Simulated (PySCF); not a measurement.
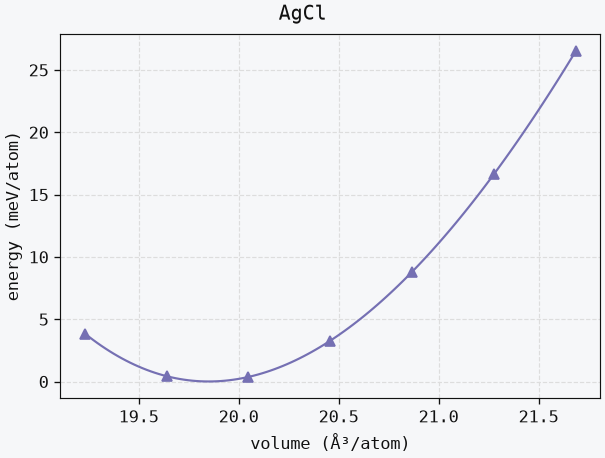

The plot gives the computed energy against volume for AgCl, space group Fm-3m (No. 225).

Cell as given: a = 3.868 Å, b = 3.868 Å, c = 3.868 Å, α = 60.00°, β = 60.00°, γ = 60.00°; 2 atoms.

Computed with PySCF 2.14.0: periodic DFT in Gaussian orbitals, no spin polarisation; energies at scaled volumes of the given cell, shape and fractions fixed, counted from the fit's minimum, third-order Birch-Murnaghan fit. Level: PBEsol with D3(BJ).

k mesh 4×4×4; occupations Fermi–Dirac; smearing width 0.05 eV; potentials DZVP MOLOPT SR/GTH PBE; density cutoff 77 Ha; program settings basis Ag DZVP-MOLOPT-SR-GTH-q11, basis Cl DZVP-MOLOPT-SR-GTH-q7.

**How stiff is the solid, and where is its volume at rest?**

A third-order Birch–Murnaghan fit gives V0 = 19.85 Å³/atom, B0 = 59.8 GPa and B′ = 5.1.

Note: coarse k mesh.

Cost: the PySCF run behind this (2 atoms in its input) needed 4.4 min of wall time on 4 threads of Intel Xeon Platinum 8375C (Ice Lake). The host was shared with other jobs, which can slow a run.
